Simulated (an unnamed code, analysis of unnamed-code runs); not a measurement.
# BaSnF6 (R-3), nudged elastic band: V_F hop (2.7 Å) (q = +1)

Aim: the barrier of one jump in BaSnF6 (R-3) at charge +1: V_F hop (2.7 Å). The model is a cell of 64 host atoms with 1 F taken out; F is the atom that moves.

Main program and level: unnamed code; plane-wave PAW DFT, PBEsol; nudged elastic band between two relaxed defect structures at fixed charge in a uniform background.

### 1. Starting point

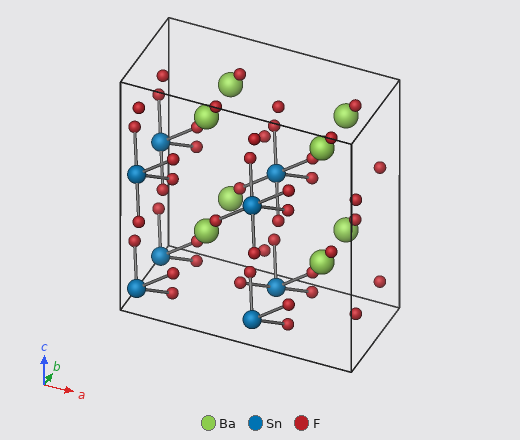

The starting structure, seen slightly off an axis (barium green, tin blue, fluorine red). Bonds to atoms that aren't drawn are left out.

The cell holds 63 atoms: 8 Ba, 8 Sn and 47 F. Its edges and angles: a = 9.874 Å, b = 9.874 Å, c = 9.874 Å, α = 97.5°, β = 97.5°, γ = 97.5°. It derives from BaSnF6 (space group R-3). Nearest the centre at fractional (0.710, 0.606, 0.185): F51 at 1.33 Å, Sn50 at 1.47 Å, F55 at 2.36 Å, F52 at 2.57 Å, Ba49 at 2.58 Å, F39 at 2.64 Å, F40 at 3.20 Å, F54 at 3.21 Å. The cell carries charge +1.

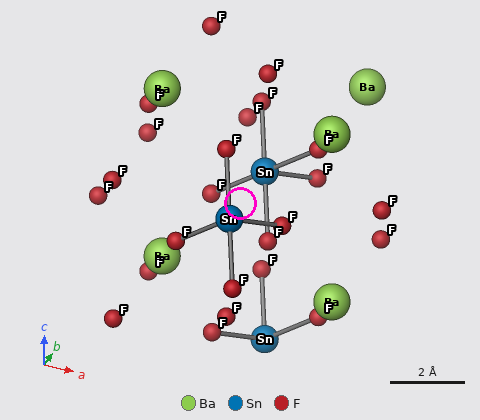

The atoms within 5 Å of the centre. A ring marks the middle of the ideal hop wherever no atom is near it. Bonds to atoms that aren't drawn are left out.

The cell's shortest repeat is 9.9 Å.

### 2. Relaxation of the start point, charge +1

The ends come first: from an unrelaxed start the top is counted from too high an energy, and the barrier comes out too low. Small random displacements break the symmetry of the ideal sites, so that the defect can distort if it gains by it. The charge of +1 is set by the electron count, and a uniform background keeps the cell neutral.

Input file qp1_c64k1.start/input.yaml:

```yaml
crystal:
  lattice:
    - [7.42103037, 4.28453385, 4.90544117]
    - [-7.42103037, 4.28453385, 4.90544117]
    - [0.0, -8.5690678, 4.90544108]
  atoms:
    - { symbol: Ba, position: [0.0, 0.0, 0.0] }
    - { symbol: Sn, position: [0.25, 0.25, 0.25] }
    - { symbol: F, position: [0.12931009, 0.08510927, 0.28427488] }
    - { symbol: F, position: [0.28427488, 0.12931009, 0.08510927] }
    - { symbol: F, position: [0.41489073, 0.21572512, 0.37068991] }
    - { symbol: F, position: [0.21572512, 0.37068991, 0.41489073] }
    - { symbol: F, position: [0.37068991, 0.41489073, 0.21572512] }
    - { symbol: F, position: [0.08510927, 0.28427488, 0.12931009] }
    - { symbol: Ba, position: [0.0, 0.0, 0.5] }
    - { symbol: Sn, position: [0.25, 0.25, 0.75] }
    - { symbol: F, position: [0.12931009, 0.08510927, 0.78427488] }
    - { symbol: F, position: [0.28427488, 0.12931009, 0.58510927] }
    - { symbol: F, position: [0.41489073, 0.21572512, 0.87068991] }
    - { symbol: F, position: [0.21572512, 0.37068991, 0.91489073] }
    - { symbol: F, position: [0.37068991, 0.41489073, 0.71572512] }
    - { symbol: F, position: [0.08510927, 0.28427488, 0.62931009] }
    - { symbol: Ba, position: [0.0, 0.5, 0.0] }
    - { symbol: Sn, position: [0.25, 0.75, 0.25] }
    - { symbol: F, position: [0.12931009, 0.58510927, 0.28427488] }
    - { symbol: F, position: [0.28427488, 0.62931009, 0.08510927] }
    - { symbol: F, position: [0.41489073, 0.71572512, 0.37068991] }
    - { symbol: F, position: [0.21572512, 0.87068991, 0.41489073] }
    - { symbol: F, position: [0.37068991, 0.91489073, 0.21572512] }
    - { symbol: F, position: [0.08510927, 0.78427488, 0.12931009] }
    - { symbol: Ba, position: [0.0, 0.5, 0.5] }
    - { symbol: Sn, position: [0.25, 0.75, 0.75] }
    - { symbol: F, position: [0.12931009, 0.58510927, 0.78427488] }
    - { symbol: F, position: [0.28427488, 0.62931009, 0.58510927] }
    - { symbol: F, position: [0.41489073, 0.71572512, 0.87068991] }
    - { symbol: F, position: [0.21572512, 0.87068991, 0.91489073] }
    - { symbol: F, position: [0.37068991, 0.91489073, 0.71572512] }
    - { symbol: F, position: [0.08510927, 0.78427488, 0.62931009] }
    - { symbol: Ba, position: [0.5, 0.0, 0.0] }
    - { symbol: Sn, position: [0.75, 0.25, 0.25] }
    - { symbol: F, position: [0.62931009, 0.08510927, 0.28427488] }
    - { symbol: F, position: [0.78427488, 0.12931009, 0.08510927] }
    - { symbol: F, position: [0.91489073, 0.21572512, 0.37068991] }
    - { symbol: F, position: [0.71572512, 0.37068991, 0.41489073] }
    - { symbol: F, position: [0.87068991, 0.41489073, 0.21572512] }
    - { symbol: F, position: [0.58510927, 0.28427488, 0.12931009] }
    - { symbol: Ba, position: [0.5, 0.0, 0.5] }
    - { symbol: Sn, position: [0.75, 0.25, 0.75] }
    - { symbol: F, position: [0.62931009, 0.08510927, 0.78427488] }
    - { symbol: F, position: [0.78427488, 0.12931009, 0.58510927] }
    - { symbol: F, position: [0.91489073, 0.21572512, 0.87068991] }
    - { symbol: F, position: [0.71572512, 0.37068991, 0.91489073] }
    - { symbol: F, position: [0.87068991, 0.41489073, 0.71572512] }
    - { symbol: F, position: [0.58510927, 0.28427488, 0.62931009] }
    - { symbol: Ba, position: [0.5, 0.5, 0.0] }
    - { symbol: Sn, position: [0.75, 0.75, 0.25] }
    - { symbol: F, position: [0.78427488, 0.62931009, 0.08510927] }
    - { symbol: F, position: [0.91489073, 0.71572512, 0.37068991] }
    - { symbol: F, position: [0.71572512, 0.87068991, 0.41489073] }
    - { symbol: F, position: [0.87068991, 0.91489073, 0.21572512] }
    - { symbol: F, position: [0.58510927, 0.78427488, 0.12931009] }
    - { symbol: Ba, position: [0.5, 0.5, 0.5] }
    - { symbol: Sn, position: [0.75, 0.75, 0.75] }
    - { symbol: F, position: [0.62931009, 0.58510927, 0.78427488] }
    - { symbol: F, position: [0.78427488, 0.62931009, 0.58510927] }
    - { symbol: F, position: [0.91489073, 0.71572512, 0.87068991] }
    - { symbol: F, position: [0.71572512, 0.87068991, 0.91489073] }
    - { symbol: F, position: [0.87068991, 0.91489073, 0.71572512] }
    - { symbol: F, position: [0.58510927, 0.78427488, 0.62931009] }
total_charge: 1
basis:
  ecutwfc: 420
  xc_grid: 2
hamiltonian:
  xc: pbesol
kpoints:
  mp_grid: { grid: [1, 1, 1] }
scf:
  occupations: { method: fixed }
  max_iter: 120
output:
  forces: true
relax:
  f_tol: 0.02
  max_steps: 70
  random_displacement: { amplitude: 0.03, seed: 6917 }
```

On the command line:

```sh
dft run input.yaml --threads 32 --pin off --max-ram 84787MiB --backend cuda --events-out ev --progress --plain --runs-dir out --max-vram 78GiB
```

Numbers of over 12 decimals in the logs are rounded to 6 here.

The program printed:

```text
[... repeated set-up lines and file paths are left out, and long positions are rounded to six places ...]
The last accepted step is kept in <dir> (removed where the run ends without a failure and the disk answers)
Engine: dft, aarch64-unknown-linux-gnu
Pseudopotentials: kind: paw
Pseudopotential: Ba, paw, valence charge 10, recommended cutoff 420 eV (normal), Ba.paw
Pseudopotential: Sn, paw, valence charge 14, recommended cutoff 420 eV (normal), Sn.paw
Pseudopotential: F, paw, valence charge 7, recommended cutoff 420 eV (normal), F.paw
Functional definition: PBEsol
  exchange = pbesol_x
  correlation = pbesol_c
[...]
Crystal: 63 atoms, lattice volume = 935.830 Å³
Basis set: ecut = 420 eV, 18341 PW (Γ), exchange–correlation on 144×144×144 points (8 copies of the dense FFT grid, shifted against one another)
Bands: 323, of which v1, the nominal top of the filled ones, is band 260 counted from 1 (259 counted from 0)
Symmetry: 1 space group operations
k-points: 1
Non-local potential: Ba, projectors of the file, l = 0: 3, l = 1: 2, l = 2: 2, l = 3: 2
Non-local potential: Sn, projectors of the file, l = 0: 2, l = 1: 2, l = 2: 2, l = 3: 2
Non-local potential: F, projectors of the file, l = 0: 2, l = 1: 2, l = 2: 1
PAW form: soft (Blöchl's): semilocal exchange-correlation on the pseudo side does not see the compensation charge
PAW frozen core: Ba, regenerated for the run's functional, and the local potential with it (the file was generated under x = pbe(κ = 0.804, μ = 0.219515), c = pbe(β = 0.066725))
PAW frozen core: Sn, regenerated for the run's functional, and the local potential with it (the file was generated under x = pbe(κ = 0.804, μ = 0.219515), c = pbe(β = 0.066725))
PAW frozen core: F, regenerated for the run's functional, and the local potential with it (the file was generated under x = pbe(κ = 0.804, μ = 0.219515), c = pbe(β = 0.066725))
PAW one-centre angular grid: Ba, 194 points (default); XC on 64 Gauss nodes
PAW one-centre angular grid: Sn, 590 points (default); XC on 64 Gauss nodes
PAW one-centre angular grid: F, 110 points (default); XC on 64 Gauss nodes
Initial density: superposition of atomic densities (neutral atoms scaled as one to the charged cell's electrons: chi_scale 0, normalization atom), corrected by the library's trained network
Initial wavefunctions: pseudopotential atomic-orbital guess
[...]
Functional: x = pbesol(κ = 0.804, μ = 0.123457), c = pbesol(β = 0.046)
SCF iter   1: F=—  HF=-132187.994219 eV  |F-HF|=—  |Δ(HF+E_count)|=         —  Δρ=1.04e-2  dr2=1.33e0  ethr=1.77e-3  ⟨swp⟩=5.0  Hψ=1175  notcnv=0  defer=58
preconditioner: auto → Resta (q_TF=auto, 2.474 Å⁻¹)  ε∞=3.2  [insulator: Δε(μ)=3.457 eV  Ē_g=18.572 eV  n_scr=224 (ndim 8)  ℏωp=27.7 eV  f_vac=0.070  ε∞_Penn≈3.2]
SCF iter   2: F=—  HF=-132187.630665 eV  |F-HF|=—  |Δ(HF+E_count)|=   3.64e-1  Δρ=3.38e-3  dr2=3.12e-1  ethr=2.56e-4  ⟨swp⟩=3.0  Hψ=602  notcnv=0  defer=61
[...]
SCF iter   9: F=-132187.517720 eV  HF=-132187.517719 eV  |F-HF|=1.06e-6  |Δ(HF+E_count)|=   2.90e-6  Δρ=9.80e-6  dr2=9.52e-7  ethr=1.92e-9  ⟨swp⟩=5.0  Hψ=1038  notcnv=0
SCF 1 converged in 9 iterations: F = -132187.517720 eV  dr2 = 9.52e-7
  greatest PAW one-centre occupation: 0.998 electrons in one spin orbital (limit 2), on the Sn atom at site 17 (counted from 0), in its partial waves of l = 2
relax step   1: F+E_penalty+E_count = -132187.51771964 eV  Δ(F+E_penalty+E_count) = +0.000e0 eV  max|allowed force component| = 2.346e0 eV/Å  Δτ_max = 0.0000 Å  (9 SCF iters, dr2 threshold 1.00e-5 eV, accepted)
[... the SCF cycles and remarks between the steps are left out from here to the last step ...]
relax step   2: F+E_penalty+E_count = -132188.49034254 eV  Δ(F+E_penalty+E_count) = -9.726e-1 eV  max|allowed force component| = 8.520e-1 eV/Å  Δτ_max = 0.1950 Å  (7 SCF iters, dr2 threshold 1.00e-4 eV, accepted)
relax step   3: F+E_penalty+E_count = -132188.74011722 eV  Δ(F+E_penalty+E_count) = -2.498e-1 eV  max|allowed force component| = 4.015e-1 eV/Å  Δτ_max = 0.1093 Å  (6 SCF iters, dr2 threshold 4.54e-5 eV, accepted)
relax step   4: F+E_penalty+E_count = -132188.84324829 eV  Δ(F+E_penalty+E_count) = -1.031e-1 eV  max|allowed force component| = 1.113e-1 eV/Å  Δτ_max = 0.1544 Å  (7 SCF iters, dr2 threshold 2.13e-5 eV, accepted)
relax step   5: F+E_penalty+E_count = -132188.84925517 eV  Δ(F+E_penalty+E_count) = -6.007e-3 eV  max|allowed force component| = 6.170e-2 eV/Å  Δτ_max = 0.1395 Å  (7 SCF iters, dr2 threshold 9.52e-7 eV, accepted)
relax step   6: F+E_penalty+E_count = -132188.85308286 eV  Δ(F+E_penalty+E_count) = -3.828e-3 eV  max|allowed force component| = 2.595e-2 eV/Å  Δτ_max = 0.0786 Å  (8 SCF iters, accepted)
[...]
SCF 7 converged in 7 iterations: F = -132188.854431 eV  dr2 = 9.73e-8
relax step   7: F+E_penalty+E_count = -132188.85443108 eV  Δ(F+E_penalty+E_count) = -1.348e-3 eV  max|allowed force component| = 1.021e-2 eV/Å  Δτ_max = 0.0373 Å  (7 SCF iters, accepted)
SCF converged after 7 iterations
[...]
- { symbol: F, position: [0.381129, 0.417767, 0.220423] }
    - { symbol: F, position: [0.093147, 0.287821, 0.130175] }
    - { symbol: Ba, position: [0.007111, 0.005186, 0.505669] }
    - { symbol: Sn, position: [0.249236, 0.248046, 0.747003] }
    - { symbol: F, position: [0.130515, 0.081812, 0.780226] }
    - { symbol: F, position: [0.284310, 0.129562, 0.581832] }
    - { symbol: F, position: [0.414876, 0.214638, 0.866232] }
    - { symbol: F, position: [0.215260, 0.367460, 0.912198] }
    - { symbol: F, position: [0.369332, 0.414921, 0.715397] }
    - { symbol: F, position: [0.084710, 0.282059, 0.626975] }
    - { symbol: Ba, position: [0.003737, 0.496380, -0.001495] }
    - { symbol: Sn, position: [0.252964, 0.746264, 0.249975] }
    - { symbol: F, position: [0.130589, 0.584574, 0.287523] }
    - { symbol: F, position: [0.280653, 0.624579, 0.082542] }
    - { symbol: F, position: [0.420486, 0.705086, 0.364217] }
    - { symbol: F, position: [0.223022, 0.868149, 0.416317] }
    - { symbol: F, position: [0.373609, 0.910153, 0.213775] }
    - { symbol: F, position: [0.084357, 0.783623, 0.135329] }
    - { symbol: Ba, position: [0.000570, 0.499343, 0.499646] }
    - { symbol: Sn, position: [0.248226, 0.751781, 0.750024] }
    - { symbol: F, position: [0.128072, 0.585942, 0.782858] }
    - { symbol: F, position: [0.284681, 0.631932, 0.585827] }
    - { symbol: F, position: [0.412984, 0.717196, 0.871277] }
    - { symbol: F, position: [0.213478, 0.871105, 0.915636] }
    - { symbol: F, position: [0.368529, 0.917534, 0.717037] }
    - { symbol: F, position: [0.083518, 0.785970, 0.628350] }
    - { symbol: Ba, position: [0.497156, 0.004369, -0.003850] }
    - { symbol: Sn, position: [0.748956, 0.253388, 0.245454] }
    - { symbol: F, position: [0.631371, 0.085858, 0.279769] }
    - { symbol: F, position: [0.786227, 0.132486, 0.082404] }
    - { symbol: F, position: [0.906860, 0.221521, 0.377012] }
    - { symbol: F, position: [0.705177, 0.389374, 0.395436] }
    - { symbol: F, position: [0.877254, 0.413253, 0.212648] }
    - { symbol: F, position: [0.585498, 0.286759, 0.121879] }
    - { symbol: Ba, position: [0.498693, -0.000177, 0.500524] }
    - { symbol: Sn, position: [0.752399, 0.247532, 0.749007] }
    - { symbol: F, position: [0.632622, 0.084308, 0.787794] }
    - { symbol: F, position: [0.784598, 0.122037, 0.586058] }
    - { symbol: F, position: [0.920225, 0.217816, 0.868889] }
    - { symbol: F, position: [0.718679, 0.371990, 0.911223] }
    - { symbol: F, position: [0.869586, 0.410831, 0.707560] }
    - { symbol: F, position: [0.587164, 0.280393, 0.626974] }
    - { symbol: Ba, position: [0.491056, 0.493625, -0.012473] }
    - { symbol: Sn, position: [0.762257, 0.770751, 0.239362] }
    - { symbol: F, position: [0.765735, 0.611713, 0.102374] }
    - { symbol: F, position: [0.908894, 0.716318, 0.363357] }
    - { symbol: F, position: [0.712486, 0.863779, 0.408023] }
    - { symbol: F, position: [0.879034, 0.932856, 0.210454] }
    - { symbol: F, position: [0.575958, 0.761905, 0.143781] }
    - { symbol: Ba, position: [0.494756, 0.497389, 0.512541] }
    - { symbol: Sn, position: [0.748834, 0.749941, 0.755797] }
    - { symbol: F, position: [0.625255, 0.583397, 0.783872] }
    - { symbol: F, position: [0.783773, 0.633692, 0.587902] }
    - { symbol: F, position: [0.908083, 0.709474, 0.880087] }
    - { symbol: F, position: [0.710689, 0.860531, 0.927086] }
    - { symbol: F, position: [0.872098, 0.915605, 0.728242] }
    - { symbol: F, position: [0.586844, 0.788736, 0.634355] }
```

The job ended after 4 s (1 × NVIDIA GB200 with 32 threads of Arm Neoverse V2, shared host; peak memory 1.1 GiB; 17 s of CPU time).

Step by step:

```
step  energy less that of the first step (eV)  largest force component (eV/Å)
   1                                   0.0000                          2.3463
   2                                  -0.9726                          0.8520
   3                                  -1.2224                          0.4015
   4                                  -1.3255                          0.1113
   5                                  -1.3315                          0.0617
   6                                  -1.3354                          0.0260
   7                                  -1.3367                          0.0102
```

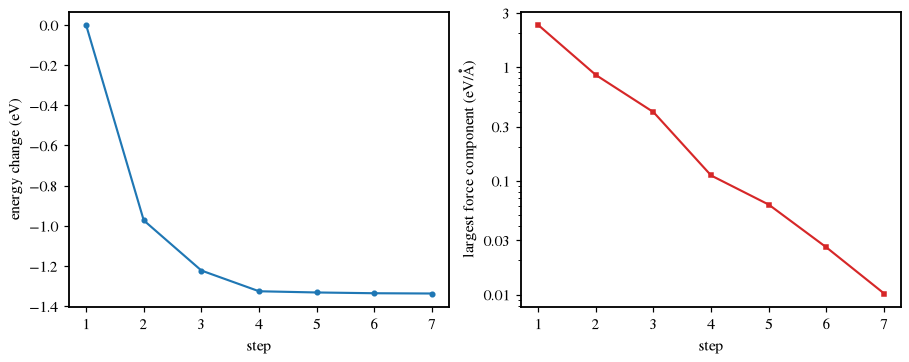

Energy and largest force along the relaxation.

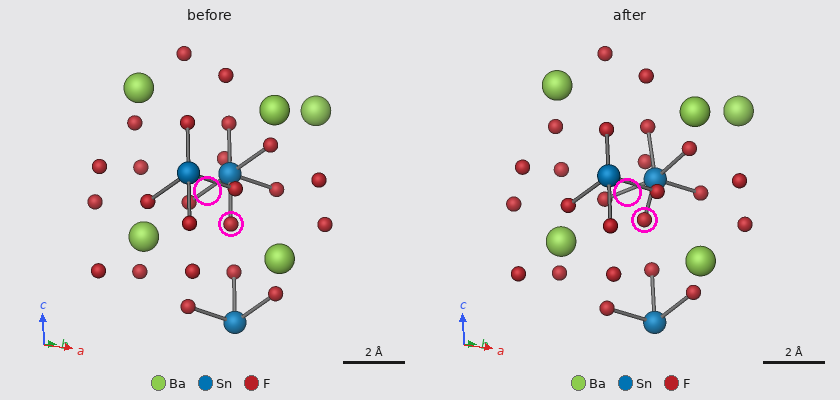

Before and after: the atoms that start within 5 Å of the centre. F51, which moves most, is ringed if it is among them. A ring with no atom in it marks the middle of the ideal hop. Bonds to atoms that aren't drawn are left out.

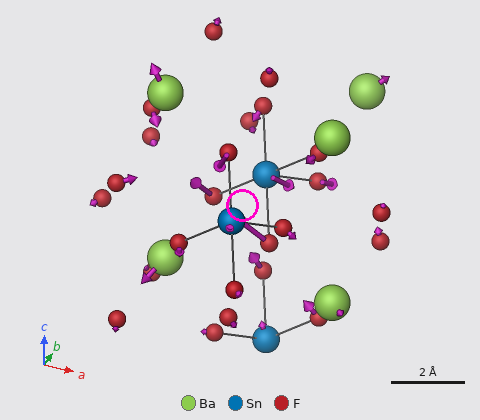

Displacements in the relaxation from the typed sites near the centre, exaggerated, the mean shift taken out; the longest in the cell stands for 0.32 Å. A ring marks the middle of the ideal hop wherever no atom is near it. Bonds to atoms that aren't drawn are left out.

The atoms that moved most (Å, from the sites as typed, ahead of the random displacement, the mean shift of all atoms taken out):

```
atom      dx      dy      dz  length
 F51  -0.010  -0.305  -0.094   0.319
 F38  -0.220   0.200  -0.057   0.303
 F55   0.095  -0.261  -0.085   0.290
Sn50  -0.066   0.231   0.108   0.263
 F54  -0.074   0.156   0.101   0.201
 F61   0.035  -0.171  -0.016   0.176
Ba56  -0.023  -0.143   0.021   0.146
Ba49  -0.022   0.039  -0.138   0.145
```

Neighbours of F51 at the end:

```
atom  distance (Å)
Sn50         1.942
 F55         2.577
 F39         2.653
 F52         2.773
 F46         2.776
Ba49         2.835
 F60         2.953
Ba17         2.981
```

Read from the output:

| Quantity | Value |
| --- | --- |
| free energy | -132188.8544 eV |
| r.m.s. move of the farther half of the atoms | 0.05967 Å |
| largest move from the ideal geometry of this structure, a common shift of the far atoms taken out | 0.3176 Å |

The relaxation gained 1.337 eV and ended with a largest force component of 0.010 eV/Å.

[end of part 1 of 3]

[Logs are printed without paths, hosts, clocks, repeated set-up lines and the standing remarks that a program may print on its own settings, such as how far it seeks lower states.]

[Hosts, paths, dates, database ids (printed as entryN), source tags and the programs' standing remarks are cut or masked in the printed files.]
